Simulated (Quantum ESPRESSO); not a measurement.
# Bands by layer and vacuum level of monolayer T-NbTe2, part 6 of 7

Aim: the bands that angle-resolved photoemission would see on monolayer T-NbTe2, and the vacuum level. The plain 1×1 cell leaves out the charge-density wave that the real sheet forms. Spin–orbit coupling is left out of the bands unless a step names it.

Quantum ESPRESSO 7.5; DFT, PBEsol, plane waves, ultrasoft GBRV pseudopotentials, scalar-relativistic (the session's first sound run).

So far, work function, upper face (eV): step 5 (planar potential and vacuum level) 4.70; step 8 (LDA ultrasoft GBRV, potentials gbrv-LDA-1.5) 4.89.

### Step 9. With LDA

Level of this step: DFT, LDA, plane waves, ultrasoft GBRV pseudopotentials, scalar-relativistic (Quantum ESPRESSO).

The run is repeated with LDA on the same cell, to see how much the levels hang on the functional.

Input file bands.in:

```
&control
  calculation = 'bands'
  prefix = 'pes'
  outdir = './tmp'
  pseudo_dir = './pp'
  verbosity = 'high'
/
&system
  ibrav = 0
  nat = 3
  ntyp = 2
  ecutwfc = 40.0
  ecutrho = 200.0
  occupations = 'smearing'
  nbnd = 21
  smearing = 'fd'
  degauss = 0.00367
/
&electrons
  conv_thr = 1.8e-08
  mixing_beta = 0.3
  electron_maxstep = 120
  mixing_mode = 'local-TF'
  diago_full_acc = .true.
/
ATOMIC_SPECIES
Te 127.6000 te_lda_v1.uspp.F.UPF
Nb 92.9064 nb_lda_v1.uspp.F.UPF
CELL_PARAMETERS angstrom
 3.720463970 0.000000000 0.000000000
 -1.860231990 3.222014810 0.000000000
 0.000000000 0.000000000 18.636577900
ATOMIC_POSITIONS crystal
Te 0.333333330 0.666666670 0.596074020
Nb 0.000000000 0.000000000 0.500000000
Te 0.666666670 0.333333330 0.403925980
K_POINTS crystal
48
 0.33333333 0.33333333 0.00000000 1
 0.31666667 0.31666667 0.00000000 1
 0.30000000 0.30000000 0.00000000 1
 0.28333333 0.28333333 0.00000000 1
 0.26666667 0.26666667 0.00000000 1
 0.25000000 0.25000000 0.00000000 1
 ! [... 40 more points ...]
 0.36666667 0.26666667 0.00000000 1
 0.35000000 0.30000000 0.00000000 1
```

The run is started by

```console
OMP_NUM_THREADS=1 mpirun -n 4 pw.x -nk 4 -in bands.in > bands.out
```

The program printed:

```text
[banner, memory and clock lines left out]
Program PWSCF v.7.5 starts

          URL

     Atomic positions and unit cell read from directory:
     ./tmp/pes.save/

     Message from routine setup:
     using ibrav=0 with symmetry is DISCOURAGED, use correct ibrav instead

     G-vector sticks info

     bravais-lattice index     =            0
     lattice parameter (alat)  =       7.0307  a.u.
     unit-cell volume          =    1507.6044 (a.u.)^3
     number of atoms/cell      =            3
     number of atomic types    =            2
     number of electrons       =        25.00
     number of Kohn-Sham states=           21
     kinetic-energy cutoff     =      40.0000  Ry
     charge density cutoff     =     200.0000  Ry
     Exchange-correlation= SLA  PZ   NOGX NOGC
                           (   1   1   0   0   0   0   0)

     celldm(1)=   7.030658  celldm(2)=   0.000000  celldm(3)=   0.000000
     celldm(4)=   0.000000  celldm(5)=   0.000000  celldm(6)=   0.000000

     crystal axes: (cart. coord. in units of alat)
               a(1) = (   1.000000   0.000000   0.000000 )
               a(2) = (  -0.500000   0.866025   0.000000 )
               a(3) = (   0.000000   0.000000   5.009208 )

     reciprocal axes: (cart. coord. in units 2 pi/alat)
               b(1) = (  1.000000  0.577351 -0.000000 )
               b(2) = (  0.000000  1.154701  0.000000 )
               b(3) = (  0.000000 -0.000000  0.199632 )

     PseudoPot. # 1 for Te read from file:
     ./pp/te_lda_v1.uspp.F.UPF
     Pseudo is Ultrasoft + core correction, Zval =  6.0
     Generated by new atomic code, or converted to UPF format
     Using radial grid of  891 points,  5 beta functions with:
                l(1) =   0
                l(2) =   0
                l(3) =   1
                l(4) =   1
                l(5) =   2
     Q(r) pseudized with  6 coefficients,  rinner =    1.800   1.800   1.800
                                                       1.800   1.800

     PseudoPot. # 2 for Nb read from file:
     ./pp/nb_lda_v1.uspp.F.UPF
     Pseudo is Ultrasoft + core correction, Zval = 13.0
     Generated by new atomic code, or converted to UPF format
     Using radial grid of  887 points,  6 beta functions with:
                l(1) =   0
                l(2) =   0
                l(3) =   1
                l(4) =   1
                l(5) =   2
                l(6) =   2
     Q(r) pseudized with  6 coefficients,  rinner =    1.000   1.000   1.000
                                                       1.000   1.000

     atomic species   valence    mass     pseudopotential
     Te                6.00   127.60000     Te( 1.00)
     Nb               13.00    92.90640     Nb( 1.00)

     12 Sym. Ops., with inversion, found

                                    s                        frac. trans.

      isym =  1     identity

 cryst.   s( 1) = (     1          0          0      )
                  (     0          1          0      )
                  (     0          0          1      )

 cart.    s( 1) = (  1.0000000 -0.0000000  0.0000000 )
                  (  0.0000000  1.0000000  0.0000000 )
                  (  0.0000000  0.0000000  1.0000000 )

      isym =  2     180 deg rotation - cart. axis [1,0,0]

 cryst.   s( 2) = (     1          0          0      )
                  (    -1         -1          0      )
                  (     0          0         -1      )

 cart.    s( 2) = (  1.0000000  0.0000000  0.0000000 )
                  (  0.0000000 -1.0000000  0.0000000 )
                  (  0.0000000  0.0000000 -1.0000000 )

      isym =  3     120 deg rotation - cryst. axis [0,0,1]

 cryst.   s( 3) = (     0          1          0      )
                  (    -1         -1          0      )
                  (     0          0          1      )

 cart.    s( 3) = ( -0.5000000 -0.8660258  0.0000000 )
                  (  0.8660250 -0.5000000  0.0000000 )
                  (  0.0000000  0.0000000  1.0000000 )

      isym =  4     120 deg rotation - cryst. axis [0,0,-1]

 cryst.   s( 4) = (    -1         -1          0      )
                  (     1          0          0      )
                  (     0          0          1      )

 cart.    s( 4) = ( -0.5000000  0.8660258  0.0000000 )
                  ( -0.8660250 -0.5000000  0.0000000 )
                  (  0.0000000  0.0000000  1.0000000 )

      isym =  5     180 deg rotation - cryst. axis [0,1,0]

 cryst.   s( 5) = (    -1         -1          0      )
[...]
cart.    s( 5) = ( -0.5000000 -0.8660258  0.0000000 )
[...]
isym =  6     180 deg rotation - cryst. axis [1,1,0]

 cryst.   s( 6) = (     0          1          0      )
[...]
cart.    s( 6) = ( -0.5000000  0.8660258  0.0000000 )
[...]
isym =  7     inversion

 cryst.   s( 7) = (    -1          0          0      )
[...]
cart.    s( 7) = ( -1.0000000  0.0000000  0.0000000 )
[...]
isym =  8     inv. 180 deg rotation - cart. axis [1,0,0]

 cryst.   s( 8) = (    -1          0          0      )
[...]
cart.    s( 8) = ( -1.0000000 -0.0000000  0.0000000 )
[...]
isym =  9     inv. 120 deg rotation - cryst. axis [0,0,1]

 cryst.   s( 9) = (     0         -1          0      )
[...]
cart.    s( 9) = (  0.5000000  0.8660258  0.0000000 )
[...]
isym = 10     inv. 120 deg rotation - cryst. axis [0,0,-1]

 cryst.   s(10) = (     1          1          0      )
[...]
cart.    s(10) = (  0.5000000 -0.8660258  0.0000000 )
[...]
isym = 11     inv. 180 deg rotation - cryst. axis [0,1,0]

 cryst.   s(11) = (     1          1          0      )
                  (     0         -1          0      )
                  (     0          0          1      )

 cart.    s(11) = (  0.5000000  0.8660258  0.0000000 )
                  (  0.8660250 -0.5000000  0.0000000 )
                  (  0.0000000  0.0000000  1.0000000 )

      isym = 12     inv. 180 deg rotation - cryst. axis [1,1,0]

 cryst.   s(12) = (     0         -1          0      )
                  (    -1          0          0      )
                  (     0          0          1      )

 cart.    s(12) = (  0.5000000 -0.8660258  0.0000000 )
                  ( -0.8660250 -0.5000000  0.0000000 )
                  (  0.0000000  0.0000000  1.0000000 )

   Cartesian axes

     site n.     atom                  positions (alat units)
         1        Te     tau(   1) = (  -0.0000000   0.5773500   2.9858588  )
         2        Nb     tau(   2) = (   0.0000000   0.0000000   2.5046040  )
[...]
k(   10) = (   0.1833333   0.3175428   0.0000000), wk =   0.0416667
        k(   11) = (   0.1666667   0.2886753   0.0000000), wk =   0.0416667
        k(   12) = (   0.1500000   0.2598077   0.0000000), wk =   0.0416667
        k(   13) = (   0.1333333   0.2309402   0.0000000), wk =   0.0416667
        k(   14) = (   0.1166667   0.2020727   0.0000000), wk =   0.0416667
        k(   15) = (   0.1000000   0.1732052   0.0000000), wk =   0.0416667
        k(   16) = (   0.0833333   0.1443376   0.0000000), wk =   0.0416667
[...]
cryst. coord.
[...]
k(   41) = (   0.4666667   0.0666667   0.0000000), wk =   0.0416667
        k(   42) = (   0.4500000   0.1000000   0.0000000), wk =   0.0416667
        k(   43) = (   0.4333333   0.1333333   0.0000000), wk =   0.0416667
        k(   44) = (   0.4166667   0.1666667   0.0000000), wk =   0.0416667
        k(   45) = (   0.4000000   0.2000000   0.0000000), wk =   0.0416667
        k(   46) = (   0.3833333   0.2333333   0.0000000), wk =   0.0416667
        k(   47) = (   0.3666667   0.2666667   0.0000000), wk =   0.0416667
        k(   48) = (   0.3500000   0.3000000   0.0000000), wk =   0.0416667

     Dense  grid:    72027 G-vectors     FFT dimensions: (  32,  32, 160)

     Smooth grid:    51531 G-vectors     FFT dimensions: (  30,  30, 144)

     Dynamical RAM for                 wfc:       2.06 MB

     Dynamical RAM for     wfc (w. buffer):       2.06 MB

     Dynamical RAM for           str. fact:       2.20 MB

     Dynamical RAM for           local pot:       0.00 MB

     Dynamical RAM for          nlocal pot:       4.32 MB

     Dynamical RAM for                qrad:       2.27 MB

     Dynamical RAM for          rho,v,vnew:       7.05 MB

     Dynamical RAM for           G-vectors:       4.51 MB

     Dynamical RAM for          h,s,v(r/c):       0.08 MB

     Dynamical RAM for          <psi|beta>:       0.01 MB

     Dynamical RAM for                 psi:       4.13 MB

     Dynamical RAM for                hpsi:       4.13 MB

     Dynamical RAM for                spsi:       4.13 MB

     Dynamical RAM for      wfcinit/wfcrot:       4.14 MB

     Dynamical RAM for           addusdens:      52.48 MB

     The potential is recalculated from file :
     ./tmp/pes.save/charge-density

     negative rho (up, down):  2.259E-03 0.000E+00
     Starting wfcs are   21 randomized atomic wfcs

     Band Structure Calculation
     Davidson diagonalization with overlap

     Computing kpt #:     1  of    12 on this pool

     Computing kpt #:     2  of    12 on this pool

     Computing kpt #:     3  of    12 on this pool

     Computing kpt #:     4  of    12 on this pool

     Computing kpt #:     5  of    12 on this pool

     Computing kpt #:     6  of    12 on this pool

     Computing kpt #:     7  of    12 on this pool

     Computing kpt #:     8  of    12 on this pool

     Computing kpt #:     9  of    12 on this pool

     Computing kpt #:    10  of    12 on this pool

     Computing kpt #:    11  of    12 on this pool

     Computing kpt #:    12  of    12 on this pool

     ethr =  7.20E-11,  avg # of iterations = 52.7

     End of band structure calculation

          k = 0.3333 0.5774 0.0000 (  6501 PWs)   bands (ev):

   -55.1060 -31.3048 -31.3048 -31.1580 -10.4538 -10.4538  -4.0625  -3.9300
    -3.9300  -2.6743  -2.3568  -2.3568   1.2246   1.2730   1.2730   3.1872
     3.1872   5.1220   6.7117   6.7117   7.1333

          k = 0.3167 0.5485 0.0000 (  6469 PWs)   bands (ev):

   -55.1061 -31.3106 -31.2984 -31.1581 -10.4735 -10.4481  -4.1858  -3.9335
    -3.7693  -2.6920  -2.3438  -2.3420   1.1472   1.2019   1.4287   2.9751
     3.3987   5.1443   6.5584   6.6818   7.3244

          k = 0.3000 0.5196 0.0000 (  6459 PWs)   bands (ev):

   -55.1062 -31.3151 -31.2918 -31.1585 -10.5011 -10.4656  -4.3008  -3.9334
    -3.5493  -2.7266  -2.3591  -2.2646   1.0689   1.1427   1.5827   2.7672
     3.6073   5.2066   6.3137   6.6434   7.6466

          k = 0.2833 0.4907 0.0000 (  6459 PWs)   bands (ev):

   -55.1064 -31.3180 -31.2852 -31.1591 -10.5369 -10.5090  -4.3563  -3.9288
    -3.3198  -2.7463  -2.4125  -2.1470   0.9999   1.0956   1.7089   2.5868
     3.7907   5.3034   6.1069   6.6010   7.5945

          k = 0.2667 0.4619 0.0000 (  6459 PWs)   bands (ev):

   -55.1067 -31.3193 -31.2787 -31.1601 -10.5809 -10.5789  -4.3484  -3.9189
    -3.0871  -2.7351  -2.5026  -2.0060   0.9303   1.0593   1.7961   2.4541
     3.9219   5.4310   5.9735   6.5536   7.3017

          k = 0.2500 0.4330 0.0000 (  6457 PWs)   bands (ev):

   -55.1071 -31.3188 -31.2723 -31.1614 -10.6738 -10.6325  -4.2775  -3.9021
    -2.8565  -2.6873  -2.6260  -1.8488   0.8477   1.0322   1.8449   2.3768
     3.9767   5.5836   5.9307   6.4814   7.0779

          k = 0.2333 0.4041 0.0000 (  6445 PWs)   bands (ev):

   -55.1075 -31.3164 -31.2660 -31.1630 -10.7903 -10.6907  -4.1474  -3.8758
    -2.7760  -2.6334  -2.6024  -1.6803   0.7449   1.0128   1.8707   2.3427
     3.9500   5.7419   5.9651   6.3645   6.9421

          k = 0.2167 0.3753 0.0000 (  6435 PWs)   bands (ev):

   -55.1081 -31.3123 -31.2601 -31.1648 -10.9233 -10.7543  -3.9642  -3.8371
    -2.9445  -2.4835  -2.4242  -1.5052   0.6264   1.0007   1.8818   2.3409
     3.8595   5.8231   6.0222   6.2934   6.8277

          k = 0.2000 0.3464 0.0000 (  6429 PWs)   bands (ev):

[...]
3.7301   5.7132   6.0254   6.4134   6.6670

          k = 0.1833 0.3175 0.0000 (  6441 PWs)   bands (ev):

[...]
3.5808   5.5163   5.9326   6.4534   6.6600

          k = 0.1667 0.2887 0.0000 (  6443 PWs)   bands (ev):

[...]
3.4240   5.3080   5.7690   6.2572   6.9149

          k = 0.1500 0.2598 0.0000 (  6433 PWs)   bands (ev):

[...]
3.2696   5.1077   5.5761   6.0637   7.1711

          k = 0.1333 0.2309 0.0000 (  6427 PWs)   bands (ev):

[...]
3.1299   4.9214   5.3798   5.8822   7.2643

          k = 0.1167 0.2021 0.0000 (  6415 PWs)   bands (ev):

[...]
3.1199   4.7516   5.1935   5.7145   7.0757

          k = 0.1000 0.1732 0.0000 (  6395 PWs)   bands (ev):

[...]
3.3090   4.5991   5.0243   5.5606   6.8531

          k = 0.0833 0.1443 0.0000 (  6403 PWs)   bands (ev):

[...]
3.4873   4.4636   4.8762   5.4195   6.6066

[...]
k = 0.4667 0.3464 0.0000 (  6462 PWs)   bands (ev):

[...]
3.6458   4.7281   5.1987   6.1589   7.1021

          k = 0.4500 0.3753 0.0000 (  6459 PWs)   bands (ev):

[...]
3.6791   4.9091   5.3208   6.5672   7.0786

          k = 0.4333 0.4041 0.0000 (  6471 PWs)   bands (ev):

[...]
3.7049   5.1214   5.4292   6.9890   7.0032

          k = 0.4167 0.4330 0.0000 (  6473 PWs)   bands (ev):

[...]
3.7134   5.3632   5.4732   6.8712   7.3307

          k = 0.4000 0.4619 0.0000 (  6485 PWs)   bands (ev):

   -55.1064 -31.3272 -31.2752 -31.1592 -10.6132 -10.4364  -4.7122  -3.9195
    -2.9664  -2.6801  -2.4590  -1.9567   0.5533   1.5500   1.6802   2.7144
     3.6950   5.4296   5.6303   6.7887   7.5182

          k = 0.3833 0.4907 0.0000 (  6481 PWs)   bands (ev):

   -55.1063 -31.3223 -31.2829 -31.1588 -10.5631 -10.4340  -4.5609  -3.9170
    -3.2119  -2.7050  -2.4844  -2.0699   0.7235   1.5064   1.5727   2.7315
     3.6388   5.3271   5.9177   6.7526   7.6205

          k = 0.3667 0.5196 0.0000 (  6485 PWs)   bands (ev):

   -55.1062 -31.3169 -31.2906 -31.1583 -10.5165 -10.4352  -4.3915  -3.9192
    -3.4961  -2.7049  -2.4444  -2.1885   0.8981   1.4353   1.4602   2.8321
     3.5346   5.2195   6.2183   6.7401   7.5462

          k = 0.3500 0.5485 0.0000 (  6487 PWs)   bands (ev):

   -55.1061 -31.3110 -31.2981 -31.1581 -10.4783 -10.4414  -4.2084  -3.9244
    -3.7586  -2.6874  -2.3949  -2.2941   1.0754   1.3491   1.3531   2.9918
     3.3805   5.1464   6.5166   6.7302   7.3076

     XML data file, pseudopotentials, collected wavefunctions

                                        0.00s GPU  (     651 calls)
```

Wall time 15 s (4 MPI ranks of Intel Xeon 6975P-C (Granite Rapids), shared host); 57 s of CPU time.

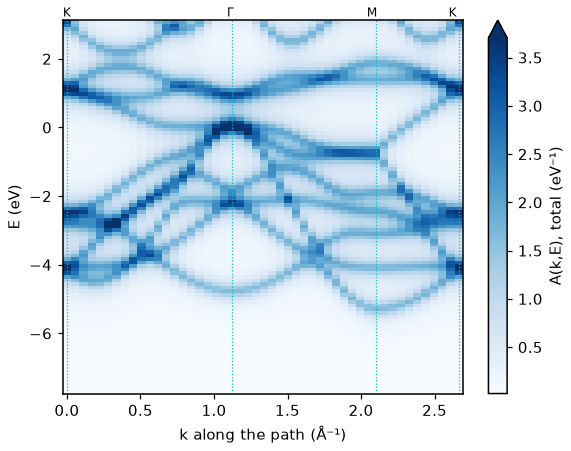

A(k,E), total over k along the path and E. Zero: Fermi level.

Peaks of A(k,E) at the labelled points: for each region the eleven nearest the zero at most, each over 6 % of that point's highest, and the highest may be left out; weight and spread sum the levels within three half widths or 0.3 eV, so near peaks share levels. Peaks of the spectral function, the first 40 of 48 rows:

```
point  weight on  E (eV)  A (1/eV)  weight near the peak  rms spread of levels (eV)
    K      total    -4.1     4.464                     3                      0.062
    K      total    -2.5     3.742                     3                       0.15
    K      total    1.12     4.759                     3                      0.023
    K      total    3.06     3.243                     2                          0
    K        top    -4.1     1.309                 0.883                      0.064
    K        top   -2.76     0.922                 0.906                      0.158
    K        top   -2.52     1.016                 0.906                      0.158
    K        top    1.14     0.572                 0.354                      0.015
    K        top    3.06     0.595                 0.368                          0
    K     middle   -4.08     0.562                 0.361                      0.054
    K     middle   -2.48     0.936                 0.594                      0.061
    K     middle    1.12     2.462                 1.559                      0.023
    K     middle    3.06     1.265                 0.777                          0
    Γ      total   -4.76     1.632                     1                          0
    Γ      total    -2.2     3.594                     3                       0.18
    Γ      total    0.04     4.964                     3                      0.012
    Γ      total    0.94     3.451                     2                          0
    Γ        top   -4.76     0.367                 0.225                          0
    Γ        top   -2.18     0.558                 0.586                      0.191
    Γ        top   -1.84     0.611                 0.586                      0.191
    Γ        top    0.04     0.552                 0.305                      0.012
    Γ        top    0.94      1.24                 0.758                          0
    Γ     middle   -4.76     0.607                 0.373                          0
    Γ     middle    -2.2     1.417                 0.943                      0.109
    Γ     middle    0.04     2.017                 1.258                       0.01
    M      total   -5.28     1.673                     1                          0
    M      total    -4.1      1.75                     1                          0
    M      total    -3.1     1.875                     1                          0
    M      total   -2.44     2.002                     2                      0.272
    M      total    -1.9     1.953                     2                      0.272
    M      total   -0.76     2.943                     2                      0.071
    M      total     1.4     1.889                     2                      0.248
    M      total    1.88     1.893                     2                      0.248
    M        top   -5.28     0.484                 0.288                          0
    M        top    -4.1     0.623                 0.367                          0
    M        top    -3.1     0.441                  0.23                          0
    M        top   -2.44     0.459                  0.51                       0.27
    M        top    -1.9     0.545                  0.51                       0.27
    M        top   -0.72      0.78                 0.523                      0.067
    M        top    1.88     0.132                 0.077                      0.146
```

Levels are drawn here with a half width of 0.2 eV, so heights of A(k,E) don't compare between steps with other widths.

(Continued in part 7 of 7.)

[Logs are printed without paths, hosts, clocks, repeated set-up lines and the standing remarks that a program may print on its own settings, such as how far it seeks lower states.]

[Hosts, paths, dates, database ids (printed as entryN), source tags and the programs' standing remarks are cut or masked in the printed files.]

[Maps of the electrostatic potential energy from the unnamed code leave out the sawtooth potential of an applied field or a dipole correction, so their vacuum need not be flat; work functions include it.]
